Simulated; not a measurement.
# SrTiO₃ and BaTiO₃: how the bands change down the column

SrTiO₃ and BaTiO₃ in one structure type (Pm3̄m), both calculated with the LDA functional. They differ in one element alone, Sr and Ba, which stand in one column of the periodic table. Each panel has its zero at its own valence-band top.

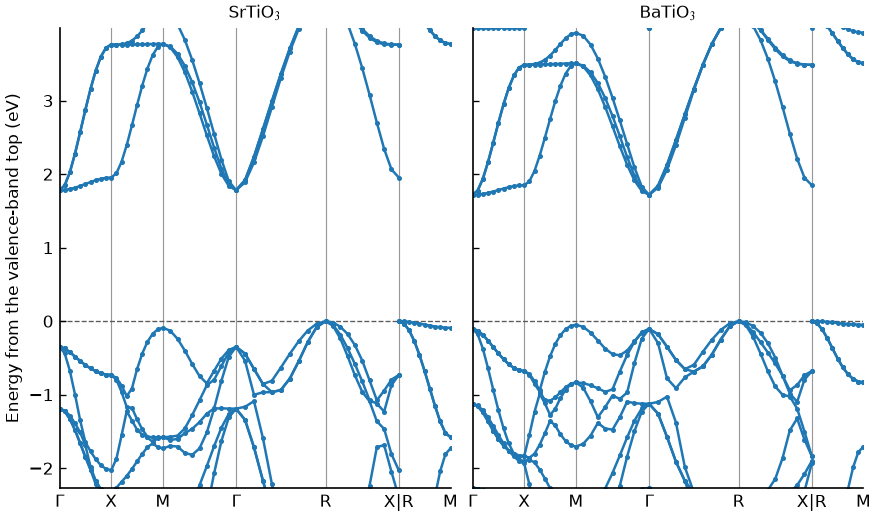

```
compound  a (Å)  gap on the path (eV)      kind  valence top  conduction bottom
  SrTiO₃   3.91                  1.78  indirect            R                  Γ
  BaTiO₃   4.01                  1.72  indirect            R                  Γ
```

From SrTiO₃ to BaTiO₃ the gap falls, from 1.78 to 1.72 eV. Both gaps are indirect on this path. Spin–orbit coupling is left out, which matters most for the heaviest of them.

Wall times of the underlying runs (SCF and bands, LDA, 5 atoms, k-mesh 6×6×6, cutoff 420 eV), on shared hosts:

| formula | hardware | wall time |
| --- | --- | --- |
| SrTiO3 | 4 threads of Arm Neoverse V1 | 2.5 s |
| BaTiO3 | 1 × NVIDIA H100 80GB HBM3 (shared by up to 6 runs) with 3 threads of AMD EPYC 7R13 (Zen 3) | 3.5 s |
